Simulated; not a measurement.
# BN (P6_3/mmc): how G0W0 depends on its starting point

One-shot GW is not self-consistent; how far does the start matter for BN (P6_3/mmc)?

Program: an electronic-structure code. Level of theory: G0W0 on several functionals, plane waves, PAW. Results are calculated unless marked as measured.

In doubt: masses and optical values from hybrid runs of this build are listed as unsure (step 4), which bears on the screening that GW takes from such a start.

### Step 1. Set-up

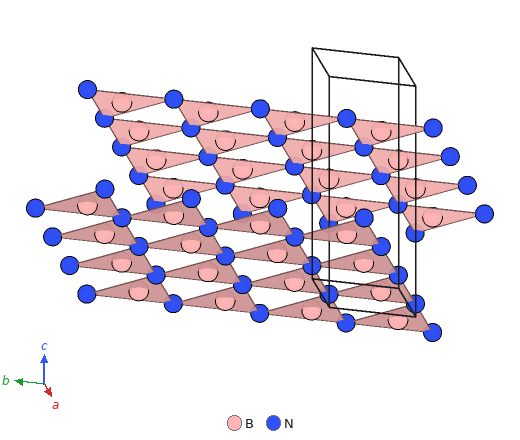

The starting structure, seen from a free direction (boron pink, nitrogen blue). 4×4×1 cells are drawn. Some periodic images of atoms are drawn too.

The cell and positions come from the Crystallography Open Database and are kept as given unless a step says otherwise. The default PAW set here is soft_2. Its files were made with PBE.

### Step 2. G0W0 on PBE

Now the one-shot GW correction: screening in the RPA, then the self-energy of the levels asked for.

This step: G0W0 on PBE, plane waves, PAW.

input.yaml

```yaml
crystal:
  lattice:
    - [2.50399, 0.0, 0.0]
    - [-1.251995, 2.1685189508, 0.0]
    - [0.0, 0.0, 6.6612]
  atoms:
    - { symbol: B, position: [0.3333333333, 0.6666666667, 0.25] }
    - { symbol: B, position: [0.6666666667, 0.3333333333, 0.75] }
    - { symbol: "N", position: [0.3333333333, 0.6666666667, 0.75] }
    - { symbol: "N", position: [0.6666666667, 0.3333333333, 0.25] }
kpoints:
  mp_grid: { grid: [9, 9, 2] }
hamiltonian:
  xc: pbe
scf:
  occupations: { method: fixed }
gw:
  n_empty_bands: 107
  ecut_chi: 120
  qp_bands: [v2, c2]
  qp_kpoints: band_edges
  screening: { model: contour_deformation }
```

The run is started by

```bash
> dft run input.yaml --threads 2 --pin off --max-ram 92160MiB --backend cuda --events-out ev --progress --plain --runs-dir out --devices 1 --max-vram 13GiB  # rebuilt from the run's record
```

Numbers of over 12 decimals in the logs are rounded to 6 here.

The program printed:

```text
GPUs: using 1 of 1 available (devices: 1).
Engine: dft, x86_64-unknown-linux-gnu
Pseudopotentials: kind: paw
Pseudopotential: B, paw, valence charge 3, recommended cutoff 420 eV (normal), B.paw
Pseudopotential: N, paw, valence charge 5, recommended cutoff 420 eV (normal), N.paw
Functional definition: PBE
  parameter kappa = 0.804
  parameter beta = 0.066725
  exchange = pbe_x(kappa = kappa, mu = beta*pi^2/3)
  correlation = pbe_c(beta = beta)
device memory: the entry about to start is reckoned to put 0.4 GiB on a device that reports 68.8 GiB free (of which the cap on the GPU budget leaves the run 13.0 GiB)
GPU FFT provider: cuFFT
GPU libraries: cuBLAS 13.8.2, cuFFT 12.4.0, cuSOLVER 12.3.4
Crystal: 4 atoms, lattice volume = 36.170 Å³
Basis set: ecut = 420 eV, 713 PW (Γ)
Bands: 12, of which v1, the nominal top of the filled ones, is band 8 counted from 1 (7 counted from 0)
Symmetry: 24 space group operations
Space group: P63/mmc (ITA 194), of the structure as read, at distance tolerance 3.3e-5 Å
k-points: 24 of 162
Non-local potential: B, projectors of the file, l = 0: 2, l = 1: 2, l = 2: 1
Non-local potential: N, projectors of the file, l = 0: 2, l = 1: 2, l = 2: 1
PAW form: soft (Blöchl's): semilocal exchange-correlation on the pseudo side does not see the compensation charge
PAW one-centre angular grid: B, 110 points (default); XC on 64 Gauss nodes
PAW one-centre angular grid: N, 110 points (default); XC on 64 Gauss nodes
Initial density: superposition of atomic densities (neutral atoms: chi_scale 0, normalization atom), corrected by the library's trained network
Initial wavefunctions: pseudopotential atomic-orbital guess
GPU buffer pool allocated for 14580 grid points (all kernels)
GPU transforms: local potential and band sums: pruned to the plane-wave sphere, on 18×18×45
Functional: x = pbe(κ = 0.804, μ = 0.219515), c = pbe(β = 0.066725)
SCF iter   1: F=—  HF=-1084.807366 eV  |F-HF|=—  |Δ(HF+E_count)|=         —  Δρ=1.49e-3  dr2=2.05e-4  ethr=1.77e-3  ⟨swp⟩=5.0  Hψ=1592  notcnv=0  defer=43
preconditioner: auto → none  [insulator: Δε(μ)=4.398 eV  Ē_g=15.833 eV  n_scr=4 (ndim 8)  ℏωp=24.7 eV  f_vac=0.023  ε∞_Penn≈3.4]
SCF iter   2: F=—  HF=-1084.808400 eV  |F-HF|=—  |Δ(HF+E_count)|=   1.03e-3  Δρ=7.45e-4  dr2=4.10e-5  ethr=1.28e-6  ⟨swp⟩=2.0  Hψ=700  notcnv=0  defer=48
SCF iter   3: F=—  HF=-1084.808696 eV  |F-HF|=—  |Δ(HF+E_count)|=   2.96e-4  Δρ=3.46e-4  dr2=8.52e-6  ethr=2.56e-7  ⟨swp⟩=2.0  Hψ=508  notcnv=0  defer=44
iter 4 did not close the SCF: its close was put off for the readings that it lacked (scf_convergence_deferred on its scf_iter line)
SCF iter   4: F=-1084.808775 eV  HF=-1084.808775 eV  |F-HF|=1.93e-7  |Δ(HF+E_count)|=   7.87e-5  Δρ=1.81e-5  dr2=4.25e-8  ethr=5.33e-8  ⟨swp⟩=2.0  Hψ=508  notcnv=0  defer=48
iter 5 did not close the SCF: its close was put off for the readings that it lacked (scf_convergence_deferred on its scf_iter line)
SCF iter   5: F=-1084.808775 eV  HF=-1084.808775 eV  |F-HF|=7.36e-9  |Δ(HF+E_count)|=   2.09e-7  Δρ=4.15e-6  dr2=3.55e-9  ethr=2.66e-10  ⟨swp⟩=2.0  Hψ=478  notcnv=0  defer=48
SCF iter   6: F=-1084.808775 eV  HF=-1084.808775 eV  |F-HF|=1.91e-10  |Δ(HF+E_count)|=   9.11e-9  Δρ=5.30e-7  dr2=4.90e-11  ethr=2.22e-11  ⟨swp⟩=4.1  Hψ=1286  notcnv=0
SCF 1 converged in 6 iterations: F = -1084.808775 eV  dr2 = 4.90e-11
  greatest PAW one-centre occupation: 0.797 electrons in one spin orbital (limit 2), on the N atom at site 2 (counted from 0), in its partial waves of l = 0
device memory: the entry about to start is reckoned to put 0.5 GiB on a device that reports 68.0 GiB free (of which the cap on the GPU budget leaves the run 13.0 GiB)
NSCF: frozen V_eff on 24 k-points, pencils in batches of 32, up to order 48
the band table was solved once the SCF had ended and its energy, with any forces and stress, was formed, with the checks that follow a solve (1788 applications of the Hamiltonian). They found nothing against the state; the energy, forces and stress were not computed again (output.eigenvalues in the input reference)
device memory: the entry about to start is reckoned to put 1.1 GiB on a device that reports 66.6 GiB free (of which the cap on the GPU budget leaves the run 13.0 GiB)
NSCF: frozen V_eff on 24 k-points
G₀W₀ screening: q 1/24
[... further progress lines ...]
device memory: the entry about to start is reckoned to put 0.3 GiB on a device that reports 66.6 GiB free (of which the cap on the GPU budget leaves the run 13.0 GiB)
NSCF: frozen V_eff on 1 k-points
device memory: the entry about to start is reckoned to put 0.3 GiB on a device that reports 66.6 GiB free (of which the cap on the GPU budget leaves the run 13.0 GiB)
NSCF: frozen V_eff on 1 k-points
SCF converged after 6 iterations
Free energy (F): -1084.808775 eV
Harris-Foulkes:  -1084.808775 eV  (|F-HF|=1.91e-10)
Internal energy: -1084.808775 eV  (E = F + TS)
E sigma→0 (E₀):  -1084.808775 eV
Fermi energy:    4.712468 eV
--- Per-component energies (eV) ---
  E_band       = -38.471963
  E_kinetic    = 366.923028
  E_local      = -696.326691  (includes V_loc(G=0)·N_el)
  E_nonlocal   = 115.664387
  E_hartree    = 224.907265
  E_xc         = -184.453568
  E_vxc        = -228.848363  (∫ρ·V_xc dr)
  E_paw        = -413.648176  (= ΣΔE_a)
  E_vpaw       = -45.699120  (= ΣTr[D̂ρ^β])
  E_aug_tail   = 0.000204  (compensation charges beyond the density's cutoff)
  E_ewald      = -497.875223
  E_smearing   = -0.000000  (= −TS)
  E_closure    = -0.000000  (closes the sum)
  Σ components = -1084.808775   (vs F -1084.808775, Δ=0.00e0)
--- Band table (eV; the first three rows and the last of 24) ---
  k-point 0: bands = [... 4 lower, 3.3840, 3.3840, 3.4187, 3.4187, 9.9566, 14.9928, 16.2900, 16.2900]
  k-point 1: bands = [... 4 lower, 3.4016, 3.4016, 3.4016, 3.4016, 12.3026, 12.3026, 16.3493, 16.3493]
  k-point 2: bands = [... 4 lower, 2.4252, 2.4562, 2.9397, 2.9817, 10.3844, 14.8185, 15.9983, 16.2961]
  k-point 23: bands = [... 4 lower, -2.4367, -2.4367, 4.7125, 4.7125, 9.3592, 9.3592, 16.7367, 16.7367]
--- G₀W₀: contour deformation, 6 samples at zero and on the imaginary axis and 1 off it, 162 q-points, 107 empty bands' worth ---
  eigenvalues of the whole cell's RPA ε∞ on this k-mesh (on a slab, of 1 + 4πα/V) = 2.5207, 4.5535, 4.5535; static W/v taken at q = 0 is 0.285247
  bands read: the sum over 115 bands ends inside a degenerate multiplet in 12 slots, whose members it reads at an even weight; the widest, k=1: bands 115 to 118 (counted from 1) at 1/4 each
  gw.qp_kpoints: band_edges: 12 of 24 stored k-points solved, in 2 passes; an edge of the gap read off the rows below is read off those points alone
    valence top: of the k-points left out ik 14 came nearest to being solved in a further pass, in band 8 (counted from 1, as in the quasiparticle table): it holds the edge there only if its correction is more favourable than any solved in that band by at least 0.891 eV; those differ by 0.228 eV
    conduction bottom: of the k-points left out ik 14 came nearest to being solved in a further pass, in band 9 (counted from 1, as in the quasiparticle table): it holds the edge there only if its correction is more favourable than any solved in that band by at least 0.810 eV; those differ by 0.591 eV
    ik  band        ε_KS         Σx   Σc(E_QP)       V_xc       Z   E_QP_lin       E_QP  E_QP is
     0     7      3.4187   -23.6356     3.4454   -19.2169  0.7952     2.4353     2.4454  root
     0     8      3.4187   -23.6356     3.4454   -19.2169  0.7952     2.4353     2.4454  root
     0     9      9.9566    -4.9315    -3.9282    -9.1452  0.8388    10.2428    10.2421  root
     0    10     14.9928    -7.8108    -5.4762   -14.3512  0.7574    16.0836    16.0570  root
     1     7      3.4016   -23.6212     3.4510   -19.1918  0.7951     2.4130     2.4232  root
     1     8      3.4016   -23.6212     3.4510   -19.1918  0.7951     2.4130     2.4232  root
     1     9     12.3026    -6.3522    -4.3957   -11.3770  0.8144    12.9364    12.9317  root
     1    10     12.3026    -6.3522    -4.3957   -11.3770  0.8144    12.9364    12.9317  root
     2     7      2.9397   -23.4893     3.5451   -18.9283  0.7922     1.9121     1.9239  root
     2     8      2.9817   -23.5266     3.5348   -18.9854  0.7924     1.9639     1.9753  root
     2     9     10.3844    -4.9024    -3.9583    -9.1625  0.8373    10.6870    10.6862  root
     2    10     14.8185    -8.0923    -5.5240   -14.7243  0.7551    15.9564    15.9266  root
     3     7      2.9604   -23.5084     3.5402   -18.9571  0.7923     1.9379     1.9494  root
     3     8      2.9604   -23.5084     3.5402   -18.9571  0.7923     1.9379     1.9494  root
     3     9     12.5986    -6.4336    -4.4360   -11.5330  0.8112    13.2675    13.2620  root
     3    10     12.5986    -6.4336    -4.4360   -11.5330  0.8112    13.2675    13.2620  root
     8     7      2.9343   -18.8977     2.9349   -14.9349  0.7750     1.8905     1.9065  root
     8     8      4.1247   -20.5205     2.8302   -16.8458  0.7797     3.2717     3.2802  root
     8     9      9.3696    -6.0211    -4.3476   -11.1006  0.8168    10.1067    10.1014  root
     8    10     10.6585    -7.7890    -4.6512   -13.4539  0.7968    11.6853    11.6722  root
     9     7      3.5260   -19.6329     2.8606   -15.8299  0.7781     2.5718     2.5836  root
     9     8      3.5260   -19.6329     2.8606   -15.8299  0.7781     2.5718     2.5836  root
     9     9      9.8145    -6.7468    -4.3645   -11.9257  0.8111    10.6359    10.6290  root
     9    10      9.8145    -6.7468    -4.3645   -11.9257  0.8111    10.6359    10.6290  root
[...]
22     7      4.6354   -20.3223     2.6020   -16.9253  0.7849     3.8336     3.8405  root
    22     8      4.6354   -20.3223     2.6020   -16.9253  0.7849     3.8336     3.8405  root
    22     9      9.5680    -6.5928    -4.5957   -12.0650  0.8063    10.4528    10.4445  root
    22    10      9.5680    -6.5928    -4.5957   -12.0650  0.8063    10.4528    10.4445  root
    23     7      4.7125   -20.6116     2.6317   -17.1974  0.7845     3.9234     3.9300  root
    23     8      4.7125   -20.6116     2.6317   -17.1974  0.7845     3.9234     3.9300  root
    23     9      9.3592    -6.1726    -4.5499   -11.5476  0.8101    10.1914    10.1843  root
    23    10      9.3592    -6.1726    -4.5499   -11.5476  0.8101    10.1914    10.1843  root
```

Run time: 12 s. Hardware: 1 × NVIDIA H100 80GB HBM3 (shared by 6 runs) with 2 threads of AMD EPYC 7R13 (Zen 3), shared host; peak memory 1.1 GiB; 13 s of CPU time.

This step gave:

```
bands summed                                 : 115
RPA ε∞ on this mesh (eigenvalues)            : 2.521, 4.553, 4.553
plane waves in the screening matrix          : 107
q-points in the mesh                         : 162
G0W0 gap on the mesh                         : 5.909 eV
k of the valence top                         : 0.3333, 0.3333, -0.5
k of the conduction bottom                   : 0.1111, 0.4444, 0
starting gap on the mesh                     : 4.404 eV
Z at the valence top                         : 0.7845
Z at the conduction bottom                   : 0.8180
least direct G0W0 gap on the computed points : 6.250 eV
```

The gap on the mesh goes from 4.40 eV to 5.91 eV, a correction of +1.50 eV. Between the two edge states, bare exchange in place of the xc potential would open the gap by 8.50 eV, and correlation takes back 6.99 eV.

### Step 3. G0W0 on r2SCAN

One-shot GW remembers its start. Another functional's orbitals and levels show by how much.

This step: G0W0 on r2SCAN, plane waves, PAW.

input.yaml, as its differences from that of step 2:

```diff
@@ -13,3 +13,3 @@
 hamiltonian:
-  xc: pbe
+  xc: r2scan
 scf:
```

The program printed:

```text
GPUs: using 1 of 1 available (devices: 1).
[...]
GPU FFT provider: cuFFT
GPU libraries: cuBLAS 13.8.2, cuFFT 12.4.0, cuSOLVER 12.3.4
Crystal: 4 atoms, lattice volume = 36.170 Å³
Basis set: ecut = 500 eV, 907 PW (Γ), exchange–correlation on 80×80×200 points (64 copies of the dense FFT grid, shifted against one another)
Bands: 12, of which v1, the nominal top of the filled ones, is band 8 counted from 1 (7 counted from 0)
[... 1 set-up line as in the run before ...]
[...]
k-points: 24 of 162
[...]
GPU buffer pool allocated for 20000 grid points (all kernels)
GPU transforms: local potential: pruned to the plane-wave sphere, on 18×20×50; band sums: pruned to the plane-wave sphere, on 20×20×50
[...]
SCF iter   1: F=—  HF=-1088.115359 eV  |F-HF|=—  |Δ(HF+E_count)|=         —  Δρ=8.62e-3  dr2=1.97e-2  dr2_τ=6.87e-1  ethr=1.77e-3  ⟨swp⟩=5.2  Hψ=1641  notcnv=0  defer=41
[...]
SCF iter   7: F=-1088.245099 eV  HF=-1088.245099 eV  |F-HF|=4.11e-10  |Δ(HF+E_count)|=   4.10e-8  Δρ=4.50e-6  dr2=3.44e-9  dr2_τ=3.63e-10  ethr=6.25e-10  ⟨swp⟩=4.9  Hψ=1102  notcnv=0
SCF 1 converged in 7 iterations: F = -1088.245099 eV  dr2 = 3.44e-9
[...]
NSCF: frozen V_eff on 24 k-points, pencils in batches of 32, up to order 48
[...]
NSCF: frozen V_eff on 24 k-points
G₀W₀ screening: q 1/24
[... further progress lines ...]
[...]
SCF converged after 7 iterations
Free energy (F): -1088.245099 eV
[...]
Internal energy: -1088.245099 eV  (E = F + TS)
E sigma→0 (E₀):  -1088.245099 eV
Fermi energy:    4.442672 eV
[...]
--- Band table (eV; the first three rows and the last of 24) ---
  k-point 0: bands = [... 4 lower, 3.0939, 3.0939, 3.1317, 3.1317, 10.0536, 15.4755, 16.8152, 16.8152]
  k-point 1: bands = [... 4 lower, 3.1127, 3.1127, 3.1127, 3.1127, 12.5242, 12.5242, 16.8790, 16.8790]
  k-point 2: bands = [... 4 lower, 2.0848, 2.1181, 2.6333, 2.6780, 10.4966, 15.3087, 16.5115, 16.8338]
  k-point 23: bands = [... 4 lower, -3.0278, -3.0278, 4.4427, 4.4427, 9.7375, 9.7375, 16.9676, 16.9676]
[...]
0     7      3.1317   -23.6800     3.3249   -19.5076  0.8085     2.2778     2.2842  root
     0     8      3.1317   -23.6800     3.3249   -19.5076  0.8085     2.2778     2.2842  root
     0     9     10.0536    -4.8404    -3.8149    -8.9717  0.8500    10.3707    10.3700  root
     0    10     15.4755    -7.5798    -5.1312   -13.5580  0.7766    16.3324    16.3224  root
     1     7      3.1127   -23.6658     3.3298   -19.4848  0.8084     2.2550     2.2615  root
     1     8      3.1127   -23.6658     3.3298   -19.4848  0.8084     2.2550     2.2615  root
     1     9     12.5242    -6.2079    -4.2281   -11.0058  0.8284    13.0972    13.0940  root
     1    10     12.5242    -6.2079    -4.2281   -11.0058  0.8284    13.0972    13.0940  root
[...]
23     7      4.4427   -20.6688     2.5785   -17.4568  0.7990     3.8055     3.8091  root
    23     8      4.4427   -20.6688     2.5785   -17.4568  0.7990     3.8055     3.8091  root
    23     9      9.7375    -5.9744    -4.3729   -10.9532  0.8245    10.3466    10.3434  root
    23    10      9.7375    -5.9744    -4.3729   -10.9532  0.8245    10.3466    10.3434  root
```

It took 21 s on 1 × NVIDIA H100 80GB HBM3 (shared by 6 runs) with 2 threads; peak memory 1.2 GiB; 17 s of CPU time.

Numbers from this step:

```yaml
bands_summed: 115
rpa_eps_infinity_on_this_mesh_eigenvalues: 2.439, 4.132, 4.132
plane_waves_in_the_screening_matrix: 107
q_points_in_the_mesh: 162
g0w0_gap_on_the_mesh: 6.164 eV
k_of_the_valence_top: 0.3333, 0.3333, -0.5
k_of_the_conduction_bottom: 0.1111, 0.4444, 0
starting_gap_on_the_mesh: 4.976 eV
z_at_the_valence_top: 0.7990
z_at_the_conduction_bottom: 0.8323
least_direct_g0w0_gap_on_the_computed_points: 6.509 eV
```

Against the run with 9×9×2 mesh, 107 empty bands, screening to 120 eV on PBE, the gap moves by +0.25 eV, while the start moved by +0.57 eV.

### Step 4. G0W0 on HSE06

This step: G0W0 on HSE06, plane waves, PAW.

input.yaml, as its differences from that of step 3:

```diff
@@ -13,3 +13,3 @@
 hamiltonian:
-  xc: r2scan
+  xc: hse06
 scf:
```

The program printed:

```text
GPUs: using 1 of 1 available (devices: 1).
[...]
davidson cushion auto → on  (no smearing: the cushion is to keep the highest requested band from converging to the state above it; pin scf.eigensolver.cushion to override)
[...]
GPU FFT provider: cuFFT
GPU libraries: cuBLAS 13.8.2, cuFFT 12.4.0, cuSOLVER 12.3.4
Crystal: 4 atoms, lattice volume = 36.170 Å³
Basis set: ecut = 420 eV, 713 PW (Γ)
[...]
1     9     12.8467    -5.9821    -4.0789   -10.4085  0.8423    13.1952    13.1943  root
     1    10     12.8467    -5.9821    -4.0789   -10.4085  0.8423    13.1952    13.1943  root
[...]
23     7      3.8987   -20.6783     2.4295   -17.9160  0.8147     3.5651     3.5659  root
    23     8      3.8987   -20.6783     2.4295   -17.9160  0.8147     3.5651     3.5659  root
    23     9      9.9551    -5.9063    -4.2824   -10.7194  0.8380    10.4878    10.4857  root
    23    10      9.9551    -5.9063    -4.2824   -10.7194  0.8380    10.4878    10.4857  root
[key lines of the parts left out:]
Free energy (F): -1085.039359 eV
Fermi energy:    3.898674 eV
```

The job ended after 25 s (1 × NVIDIA H100 80GB HBM3 (shared by 6 runs) with 2 threads; peak memory 1.4 GiB; 31 s of CPU time).

This step gave:

```yaml
bands_summed: 115
rpa_eps_infinity_on_this_mesh_eigenvalues: 2.309, 3.766, 3.766
plane_waves_in_the_screening_matrix: 107
g0w0_gap_on_the_mesh: 6.537 eV
k_of_the_valence_top: 0.3333, 0.3333, -0.5
k_of_the_conduction_bottom: 0.1111, 0.4444, 0
starting_gap_on_the_mesh: 5.738 eV
least_direct_g0w0_gap_on_the_computed_points: 6.886 eV
```

Against the run with 9×9×2 mesh, 107 empty bands, screening to 120 eV on r2SCAN, the gap moves by +0.37 eV, while the start moved by +0.76 eV.

### Step 5. Side by side

All on the 9×9×2 mesh with 107 empty bands and screening to 120 eV. Times are wall times on 1 × NVIDIA H100 80GB HBM3 (shared by 6 runs) with 2 threads of AMD EPYC 7R13 (Zen 3), shared host, good to a factor of about two.

| start | starting gap (eV) | shift (eV) | G0W0 gap (eV) | RPA ε∞ (harmonic mean) | Z (valence, conduction) | time |
| --- | --- | --- | --- | --- | --- | --- |
| PBE | 4.40 | +1.50 | 5.91 | 3.59 | 0.78, 0.82 | 12 s |
| r2SCAN | 4.98 | +1.19 | 6.16 | 3.36 | 0.80, 0.83 | 21 s |
| HSE06 | 5.74 | +0.80 | 6.54 | 3.11 | 0.81, 0.85 | 25 s |

The parts of the quasiparticle energy at the two band edges (eV; QP = start + Σx + Σc − Vxc):

| run | edge | start | Σx | Σc | Vxc | Z | QP |
| --- | --- | --- | --- | --- | --- | --- | --- |
| PBE | valence top | 4.71 | -20.61 | 2.63 | -17.20 | 0.78 | 3.93 |
| PBE | conduction bottom | 9.12 | -5.85 | -4.36 | -10.94 | 0.82 | 9.84 |
| r2SCAN | valence top | 4.44 | -20.67 | 2.58 | -17.46 | 0.80 | 3.81 |
| r2SCAN | conduction bottom | 9.42 | -5.66 | -4.18 | -10.39 | 0.83 | 9.97 |
| HSE06 | valence top | 3.90 | -20.68 | 2.43 | -17.92 | 0.81 | 3.57 |
| HSE06 | conduction bottom | 9.64 | -5.59 | -4.09 | -10.15 | 0.85 | 10.10 |

For a hybrid start, Vxc holds its share of exact exchange.

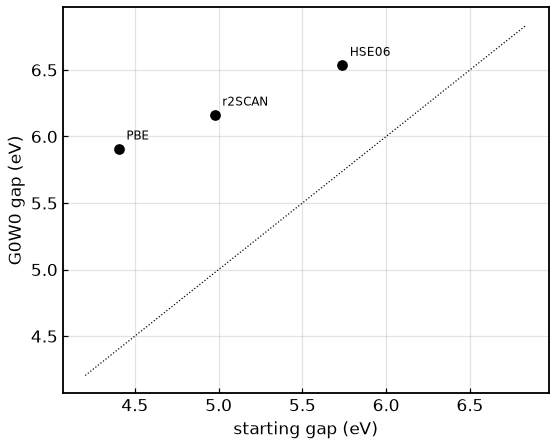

G0W0 gap against starting gap; on the dotted line the correction would vanish.

### Step 6. Summary of results

* G0W0@PBE: 5.91 eV (start 4.40 eV)
* G0W0@r2SCAN: 6.16 eV (start 4.98 eV)
* G0W0@HSE06: 6.54 eV (start 5.74 eV)
* known limits: not at the basis limit; coarse k mesh

What this shows: The starting gaps span 1.33 eV and the G0W0 gaps 0.63 eV. Between PBE and HSE06, 0.63 eV of the 1.33 eV survives, 47 %. HSE06 screens less than PBE (ε∞ 3.11 against 3.59). Of the 0.63 eV by which its G0W0 gap is higher, the correlation part gives +0.47 eV, and exchange with the one-particle terms, which follow the orbitals, +0.16 eV. The smallest correction, +0.80 eV, is on HSE06, the start nearest to reproducing itself. Bands and cutoff are finite, so the gap is not at the basis limit. The miss can reach some tenths of an eV and take either sign; the mesh is an error of its own. The 9×9×2 mesh is coarse for this cell (its supercell is 13 Å along the shortest edge). The RPA ε∞ on it, from the PBE start, is 2.52 and 4.55; such meshes misread the long-range screening, most where the gap is narrow.

[Paths, hosts, dates, memory and timing lines, banners, echoed tables and standing remarks are left out of the program output.]

[Logs are printed without paths, hosts, clocks, repeated set-up lines and the standing remarks that a program may print on its own settings, such as how far it seeks lower states.]

[Runs of the session that timed out or met a known fault of the program may be left out.]

[Cells called generated may have been cut or substituted from an entry of the Crystallography Open Database or the Materials Project.]

[Hosts, paths, dates, database ids (printed as entryN), source tags and the programs' standing remarks are cut or masked in the printed files.]
